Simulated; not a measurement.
**A series of single points on TiAl₃**

System: TiAl₃ (Immm, 4 atoms in the cell).
Method: DFT LDA, scalar-relativistic, plane waves, PAW, PAW set soft_1, no spin polarisation.

The 5 runs differ only in the geometry, by a strain of the cell at fixed fractional positions. Against run 3, the strain is εyy = η. The structure derives from a Materials Project entry.

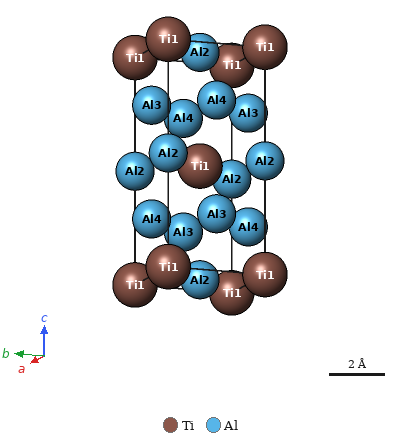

Figure 1. The structure of run 3 (spheres-only view of the cell 2 times as large as that of the calculation, set on its symmetry axes, seen at an oblique angle; atoms are numbered from 1 in the order of the input).

**Input of run 3**
```yaml
crystal:
  lattice:
    - [-1.6815132497, 1.88934073, 4.2417642881]
    - [1.6815132497, -1.88934073, 4.2417642881]
    - [1.6815132497, 1.88934073, -4.2417642881]
  atoms:
    - { symbol: Ti, position: [0.0, 0.0, 0.0] }
    - { symbol: Al, position: [0.5, 0.5, 0.0] }
    - { symbol: Al, position: [0.75, 0.25, 0.5] }
    - { symbol: Al, position: [0.25, 0.75, 0.5] }
basis:
  ecutwfc: 520.0
kpoints:
  mp_grid: { grid: [14, 14, 14] }
hamiltonian:
  xc: lda
  pseudopotentials: { kind: paw, paw: { folder: soft_1 } }
scf:
  occupations: { method: gaussian, width: 0.15 }
output:
  forces: true
  stress: true
  eigenvalues: true
```

Command:
```bash
dft run input.yaml --threads 2 --pin off --max-ram 4096MiB --backend cpu --events-out ev --progress --plain --runs-dir out
```

Lattice vectors (Å) and fractional positions of run 3:
```
  -1.681513    1.889341    4.241764
   1.681513   -1.889341    4.241764
   1.681513    1.889341   -4.241764
Ti  0.000000  0.000000  0.000000
Al  0.500000  0.500000  0.000000
Al  0.750000  0.250000  0.500000
Al  0.250000  0.750000  0.500000
```

Run 4 differs from it as follows:
```diff
-    - [-1.6815132497, 1.88934073, 4.2417642881]
-    - [1.6815132497, -1.88934073, 4.2417642881]
-    - [1.6815132497, 1.88934073, -4.2417642881]
+    - [-1.6815132497, 1.9586795348, 4.2417642881]
+    - [1.6815132497, -1.9586795348, 4.2417642881]
+    - [1.6815132497, 1.9586795348, -4.2417642881]
```

**Results, with one run withheld**

```tsv
run	strain parameter η (%)	free energy per atom, from the lowest run given (meV)	pressure (GPa)
1	−7.3300	224.88	34.49
2	−3.6700	111.32	25.30
3	0.0000	39.70	17.62
4	3.6700	?	?
5	7.3300	0.00	6.10
```

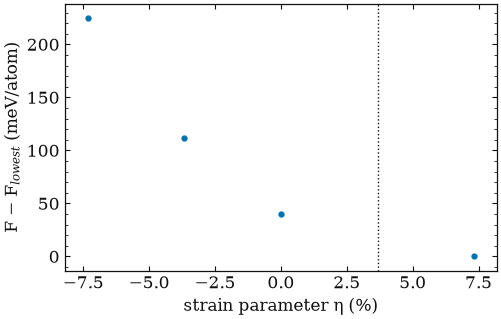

Figure 2. Free energy per atom of the runs given; the dotted line marks run 4.

Fit the runs given and predict run 4.

A quadratic polynomial in the coordinate, fitted to the 4 runs given, misses them by at most 1.69 meV per atom. With x = η + 0.9175, it reads F = 53.608 − 17.802 x + 1.3735 x² (meV per atom). At run 4 it gives 0.85 meV per atom, and the run itself gives 4.55. The fit has its minimum at η = 5.5630 %. So low a polynomial doesn't follow these energies more closely.

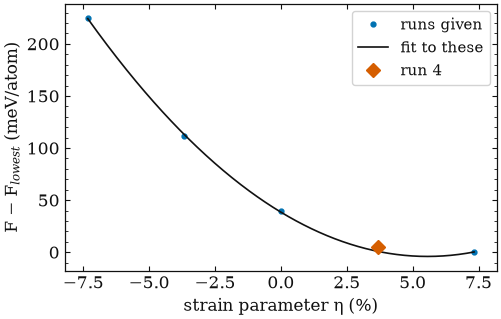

Figure 3. The fit and the withheld run.

**Output, shortened to warnings, some set-up lines, iterations and results (run 4)**
```
Warning: [file] the record states the generating functional pbe (its physics header spells it `PBE`), which answers neither for hamiltonian.xc's functional nor for the lda family's — results may be inconsistent (PPs are generated against a specific XC)
Warning: [file] the record states the generating functional pbe (its physics header spells it `PBE`), which answers neither for hamiltonian.xc's functional nor for the lda family's — results may be inconsistent (PPs are generated against a specific XC)
Basis set: ecut = 520 eV, 1507 PW (Γ)
Symmetry: 8 space group operations
k-points: 428 of 2744
Initial density: superposition of atomic densities (chi_scale 0.1, normalization cell, long waves kept (reshape's long-wave potential 0.00 eV rms))
[...]
SCF iter   1: F=—  HF=-3990.720228 eV  |F-HF|=—  |Δ(HF+E_count)|=         —  Δρ=3.17e-2  dr2=9.14e-1  ethr=3.10e-3  ⟨swp⟩=5.3  Hψ=33924  notcnv=0
SCF iter   2: F=—  HF=-3990.414829 eV  |F-HF|=—  |Δ(HF+E_count)|=   3.05e-1  Δρ=2.05e-2  dr2=3.97e-1  ethr=3.10e-3  ⟨swp⟩=1.7  Hψ=10179  notcnv=0
SCF iter   3: F=—  HF=-3990.224762 eV  |F-HF|=—  |Δ(HF+E_count)|=   1.90e-1  Δρ=2.14e-3  dr2=2.10e-3  ethr=1.89e-3  ⟨swp⟩=2.3  Hψ=10595  notcnv=0  defer=2
SCF iter   4: F=—  HF=-3990.223956 eV  |F-HF|=—  |Δ(HF+E_count)|=   8.05e-4  Δρ=5.89e-4  dr2=1.48e-4  ethr=9.98e-6  ⟨swp⟩=2.5  Hψ=11336  notcnv=0  defer=21
SCF iter   5: F=—  HF=-3990.223883 eV  |F-HF|=—  |Δ(HF+E_count)|=   7.34e-5  Δρ=1.04e-4  dr2=7.55e-6  ethr=7.05e-7  ⟨swp⟩=2.0  Hψ=10116  notcnv=0  defer=21
SCF iter   6: F=—  HF=-3990.223878 eV  |F-HF|=—  |Δ(HF+E_count)|=   4.38e-6  Δρ=1.85e-5  dr2=1.90e-7  ethr=3.60e-8  ⟨swp⟩=2.7  Hψ=9806  notcnv=0  defer=26
SCF iter   7: F=-3990.223878 eV  HF=-3990.223878 eV  |F-HF|=2.40e-9  |Δ(HF+E_count)|=   4.53e-8  Δρ=2.51e-6  dr2=4.03e-9  ethr=4.76e-10  ⟨swp⟩=5.0  Hψ=27102  notcnv=0
SCF 1 converged in 7 iterations: F = -3990.223878 eV  dr2 = 4.03e-9
SCF converged after 7 iterations
Free energy (F): -3990.223878 eV
Harris-Foulkes:  -3990.223878 eV  (|F-HF|=2.40e-9)
Internal energy: -3990.206689 eV  (E = F + TS)
E sigma→0 (E₀):  -3990.215284 eV
Entropy (-TS):   -0.017190 eV (-4.297 meV/atom)
Fermi energy:    10.916616 eV
--- Per-component energies (eV) ---
  E_band       = -123.414084
  E_kinetic    = 359.830824
  E_local      = -1208.194987  (includes V_loc(G=0)·N_el)
  E_nonlocal   = 100.725169
  E_hartree    = 526.294814
  E_xc         = -232.333973
  E_vxc        = -239.806588  (∫ρ·V_xc dr)
  E_paw        = -2331.685056  (= ΣΔE_a)
  E_vpaw       = -188.558219  (= ΣTr[D̂ρ^β])
  E_aug_tail   = -0.000023  (compensation charges beyond the density's cutoff)
  E_ewald      = -1205.336557
  E_core_change = 0.493100  (= ΣΔE_core)
  E_smearing   = -0.017190  (= −TS)
  E_closure    = 0.000000  (closes the sum)
  Σ components = -3990.223878   (vs F -3990.223878, Δ=0.00e0)
--- Forces (eV/Å), atoms counted from 1 ---
  atom   1  Ti     0.00000000     0.00000000     0.00000000
  atom   2  Al     0.00000000     0.00000000     0.00000000
  atom   3  Al     0.00000000     0.00000000     0.12127329
  atom   4  Al     0.00000000     0.00000000    -0.12127329
  max |Σ_I F_I| component: 0.00e0 eV/Å
--- Stress (GPa, compression-positive) ---
       19.411090       0.000000       0.000000
        0.000000       6.109121       0.000000
        0.000000       0.000000       8.313930
  P = ⅓ Tr σ = 11.2780 GPa (112.780 kbar)
```

The program warns: the PAW datasets were made with another functional.

Time and hardware: 5 timed runs behind this (LDA single point; inputs of 4 atoms) took 22 to 29 s of wall time each (median 27 s), on 2 threads of Arm Neoverse N1. The hosts were shared, so the times are rough. The program was a development build.
